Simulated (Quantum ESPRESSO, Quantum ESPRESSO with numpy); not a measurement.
# Band extrema and thermoelectric coefficients of HfO2, part 5 of 5

How do electrons and holes move in HfO2? Find the band edges, their curvature and the transport coefficients against doping.

Quantum ESPRESSO 7.5; DFT LDA, scalar-relativistic, plane waves, PseudoDojo norm-conserving pseudopotentials.

So far. Step 3 (Ground state): At this level the gap is 3.56 eV on the k-mesh of the self-consistent run, which can miss the band edges. Step 7 (Curvature at the band edges): The refined gap is 3.560 eV, within a few meV of the value on the ground-state mesh. Spin–orbit coupling is left out, and with these heavy atoms it can move the edges and change the masses.

## 8. Boltzmann transport at constant relaxation time

The bands are interpolated by star functions and summed on a fine mesh. With rigid bands and one relaxation time τ, the Seebeck coefficient is free of τ and the conductivities scale with it.

This step: DFT LDA, scalar-relativistic, plane waves, PseudoDojo norm-conserving pseudopotentials (Quantum ESPRESSO with numpy post-processing).

This step gave:

* hole density-of-states mass at 300 K: 2.93 m_e, all valleys
* electron density-of-states mass at 300 K: 1.81 m_e, all valleys; rough where light
* gap used: 3.560 eV

Rigid bands, constant relaxation time; rows that the mesh does not resolve are left out; x, y and z agree. Transport, by row, the first 40 of 48 rows:

```
T (K)  doping (cm^-3, + holes)  mu - E_VBM (eV)  S x (uV/K)  sigma/tau x (1/(Ω m s))  kappa_e/tau x (W/(m K s))  S² sigma/tau x (W/(m K² s))  R_H, B along z (cm³/C)  Lorenz number (1e-8 V²/K²)  conductivity mass (m_e)  minority/majority carriers  mean S with tau ~ 1/DOS (uV/K)
  300                 -1.00e21            3.732         -71                  2.88e19                    2.02e14                      1.45e11                -0.00609                        2.34                    0.979                    2.50e-64                             -26
  300                 -3.00e20             3.64      -117.5                  9.29e18                    6.28e13                      1.28e11                 -0.0204                        2.25                     0.91                    2.90e-62                           -67.8
  300                 -1.00e20            3.587      -187.6                  3.19e18                    1.98e13                      1.12e11                 -0.0611                        2.07                    0.884                    6.90e-61                          -138.3
  300                 -3.00e19            3.546      -281.7                  9.67e17                    5.72e12                      7.67e10                  -0.204                        1.97                    0.874                    1.10e-59                          -230.6
  300                 -1.00e19            3.515      -373.5                  3.23e17                    1.88e12                      4.51e10                  -0.611                        1.94                    0.871                    1.10e-58                          -321.5
  300                 -3.00e18            3.483      -476.3                  9.71e16                    5.62e11                      2.20e10                   -2.04                        1.93                     0.87                    1.30e-57                          -423.9
  300                 -1.00e18            3.454      -570.6                  3.24e16                    1.87e11                      1.05e10                   -6.11                        1.93                     0.87                    1.20e-56                          -518.1
  300                 -1.00e17            3.394      -768.9                  3.24e15                    1.87e10                       1.92e9                   -61.1                        1.93                     0.87                    1.20e-54                          -716.4
  300                  1.00e17           0.1845       838.6                  3.66e15                    2.02e10                       2.58e9                    27.6                        1.83                    0.769                    1.20e-54                           794.6
  300                  1.00e18           0.1249       640.3                  3.66e16                    2.02e11                      1.50e10                    2.76                        1.84                    0.769                    1.20e-56                           596.3
  300                  3.00e18           0.0964       545.7                  1.10e17                    6.06e11                      3.27e10                   0.919                        1.84                    0.769                    1.30e-57                           501.8
  300                  1.00e19           0.0648       442.2                  3.67e17                    2.02e12                      7.17e10                   0.275                        1.84                    0.768                    1.20e-58                           398.7
  300                  3.00e19            0.035       348.5                  1.10e18                    6.12e12                      1.34e11                  0.0916                        1.85                    0.767                    1.20e-59                           305.8
  300                  1.00e20         -8.00e-4       247.8                  3.70e18                    2.09e13                      2.27e11                  0.0273                        1.89                    0.762                    9.10e-61                           207.6
  300                  3.00e20          -0.0425       161.8                  1.12e19                    6.66e13                      2.93e11                 0.00906                        1.98                    0.755                    6.10e-62                           125.3
  300                  1.00e21          -0.1157        86.5                  3.70e19                    2.45e14                      2.76e11                 0.00275                        2.21                    0.762                    1.10e-63                            52.5
  600                 -1.00e21            3.711      -129.1                  2.74e19                    3.52e14                      4.56e11                -0.00613                        2.15                     1.03                    2.50e-32                           -62.9
  600                 -3.00e20            3.607        -204                  8.75e18                    1.11e14                      3.64e11                 -0.0205                        2.11                    0.966                    6.30e-31                            -132
  600                 -1.00e20            3.535      -287.4                  2.98e18                    3.71e13                      2.46e11                 -0.0614                        2.07                    0.945                    7.60e-30                          -215.4
  600                 -3.00e19            3.467      -386.8                  9.02e17                    1.11e13                      1.35e11                  -0.205                        2.05                    0.937                    9.40e-29                          -314.8
  600                 -1.00e19            3.408      -480.2                  3.01e17                    3.70e12                      6.95e10                  -0.614                        2.05                    0.935                    8.80e-28                          -408.3
  600                 -3.00e18            3.345      -583.5                  9.05e16                    1.11e12                      3.08e10                   -2.05                        2.04                    0.934                    9.90e-27                          -511.6
  600                 -1.00e18            3.288        -678                  3.02e16                    3.70e11                      1.39e10                   -6.14                        2.04                    0.934                    8.90e-26                          -606.1
  600                 -1.00e17            3.169      -876.4                  3.02e15                    3.70e10                       2.32e9                   -61.4                        2.04                    0.934                    8.90e-24                          -804.5
  600                  1.00e17           0.4251         926                  3.64e15                    3.92e10                       3.13e9                    27.6                        1.79                    0.773                    8.90e-24                           878.6
  600                  1.00e18            0.306       727.6                  3.64e16                    3.92e11                      1.93e10                    2.76                        1.79                    0.773                    8.90e-26                           680.2
  600                  3.00e18           0.2491         633                  1.09e17                    1.18e12                      4.38e10                   0.919                        1.79                    0.773                    9.90e-27                           585.6
  600                  1.00e19           0.1866       529.3                  3.64e17                    3.93e12                      1.02e11                   0.276                         1.8                    0.773                    8.80e-28                             482
  600                  3.00e19           0.1288         435                  1.09e18                    1.18e13                      2.07e11                  0.0919                         1.8                    0.773                    9.60e-29                           387.9
  600                  1.00e20           0.0633       332.6                  3.64e18                    3.96e13                      4.03e11                  0.0276                        1.81                    0.774                    8.10e-30                             286
  600                  3.00e20          -0.0026       241.6                  1.09e19                    1.21e14                      6.36e11                 0.00921                        1.85                    0.776                    7.60e-31                           196.6
  600                  1.00e21          -0.0951       150.2                  3.57e19                    4.16e14                      8.05e11                 0.00279                        1.94                     0.79                    3.80e-32                           110.8
  900                 -1.00e21            3.674      -176.9                  2.51e19                    4.50e14                      7.85e11                -0.00626                           2                     1.12                    1.90e-21                           -98.7
  900                 -3.00e20            3.551      -263.9                  7.98e18                    1.42e14                      5.56e11                 -0.0208                        1.98                     1.06                    3.10e-20                          -182.3
  900                 -1.00e20            3.456      -352.6                  2.71e18                    4.81e13                      3.37e11                 -0.0625                        1.97                     1.04                    3.10e-19                          -270.3
  900                 -3.00e19            3.359      -454.1                  8.19e17                    1.45e13                      1.69e11                  -0.208                        1.97                     1.03                    3.70e-18                          -371.7
  900                 -1.00e19            3.273      -548.1                  2.74e17                    4.84e12                      8.22e10                  -0.625                        1.97                     1.03                    3.30e-17                          -465.6
  900                 -3.00e18            3.179      -651.6                  8.22e16                    1.45e12                      3.49e10                   -2.08                        1.96                     1.03                    3.70e-16                          -569.1
  900                 -1.00e18            3.094      -746.2                  2.74e16                    4.84e11                      1.53e10                   -6.25                        1.96                     1.03                    3.40e-15                          -663.7
  900                 -1.00e17            2.915      -944.6                  2.74e15                    4.84e10                       2.44e9                   -62.5                        1.96                     1.03                    3.40e-13                          -862.1
```

Mean of the diagonal. The Seebeck coefficient by p-type doping:

```
p-type doping (cm^-3)  300 K (μV/K)  600 K (μV/K)  900 K (μV/K)
               1.0e17           839           926           977
               1.0e18           640           728           779
               3.0e18           546           633           684
               1.0e19           442           529           580
               3.0e19           348           435           486
               1.0e20           248           333           383
               3.0e20           162           242           290
               1.0e21          86.5           150           194
```

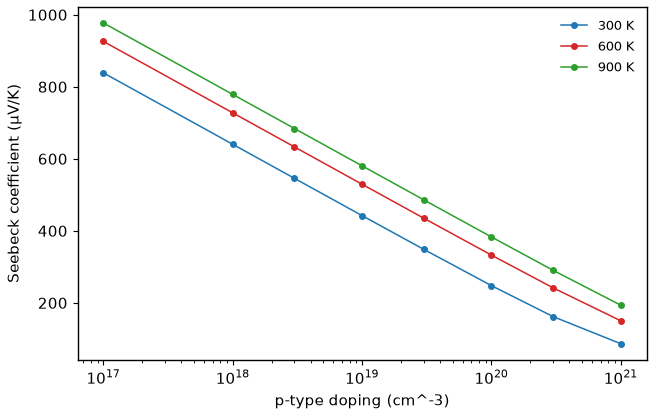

Seebeck coefficient against p-type doping.

The density of states has structure finer than the step of the table below, so its rows give means over 0.5 eV, whole bins alone (the curve runs from -1.5 to 5.06 eV). Peaks (eV: height): -1.26: 5.58, 4.30: 7.00, 4.90: 3.58.

Table of density of states by energy, zero at the valence-band maximum; means over each step:

```
energy (eV)  density of states (states/eV/cell)
       -1.0                                2.90
       -0.5                                1.34
        0.0                               0.224
        0.5                                   0
        1.0                                   0
        1.5                                   0
        2.0                                   0
        2.5                                   0
        3.0                                   0
        3.5                              0.0766
        4.0                                1.79
        4.5                                3.85
```

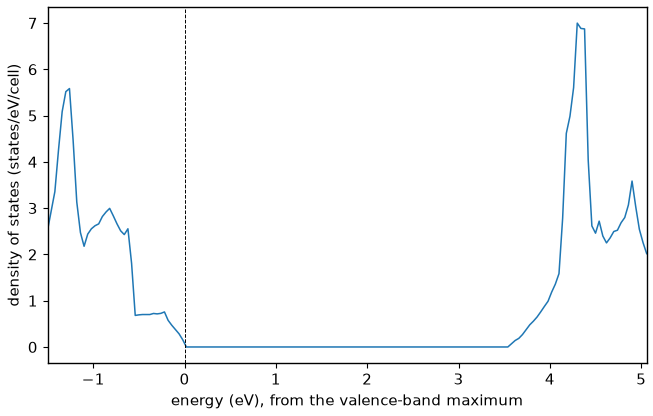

Density of states against energy.

Settings: bands on 20×20×20 points, 1607 star functions (5 a point), sums on 120×120×120; no shift of the gap.

The thermal density-of-states mass of electrons, 1.8 mₑ, agrees with 1.8 mₑ from the curvature and the valley count.

## 9. What came out

| Property | Result |
| --- | --- |
| gap | 3.560 eV, direct |
| valence-band maximum | X |
| conduction-band minimum | X |
| electron masses (mₑ) | 0.713, 0.713, 1.18 |
| electron valleys | 3 |
| hole masses (mₑ) | 0.286, 3.13, 3.13 |
| hole valleys | 3 |
| Seebeck coefficient at 300 K, n-type 1e19 cm⁻³ (x, y, z) | -374, -374, -374 µV/K |
| Seebeck coefficient at 300 K, p-type 1e19 cm⁻³ (x, y, z) | 442, 442, 442 µV/K |

HfO2 has a direct gap of 3.56 eV at this level, from X to X, with conductivity masses of 0.82 mₑ (from the curvature) for electrons and 0.72 mₑ for holes. The conduction valley is anisotropic: its heaviest mass is 1.7 times its lightest. A second conduction valley lies only 0.129 eV higher and fills at high doping or temperature. At 1e20 cm⁻³ and 300 K the power factor over τ is larger for holes, by a factor of 2.0; equal relaxation times are assumed, which favours heavy bands. Between 1e17 and 1e18 cm⁻³ the Seebeck coefficient of holes falls by 198 µV/K, the (k/e) ln 10 = 198 µV/K a decade of a non-degenerate gas. Semilocal functionals usually give gaps that are too small, and light masses that are too light along with them. Spin–orbit coupling is left out, which can shift and split bands of the heavier elements.

Measured cost of this study's runs, whether or not they are used above (Quantum ESPRESSO's pw.x, LDA, HfO2, 3 atoms, cutoff 84 Ry), all on 4 MPI ranks of Intel Xeon 6975P-C (Granite Rapids), shared host:

| run | k-mesh | dense mesh | runs | wall time |
| --- | --- | --- | --- | --- |
| SCF | 6×6×6 | – | 1 | 4.7 s |
| SCF | 8×8×8 | – | 1 | 11 s |
| states at fixed density | 20×20×20 | 20×20×20 | 1 | 22 s |
| bands at fixed density | – | – | 3 | 4.6 to 26 s each |

Each time is that of one step. Some steps read the files of earlier runs, which need not all be listed here.

[Launcher and loader lines and one remark on files are left out of these logs.]

[Logs are printed without paths, hosts, clocks, repeated set-up lines and the standing remarks that a program may print on its own settings, such as how far it seeks lower states.]

[Hosts, paths, dates, database ids (printed as entryN), source tags and the programs' standing remarks are cut or masked in the printed files.]
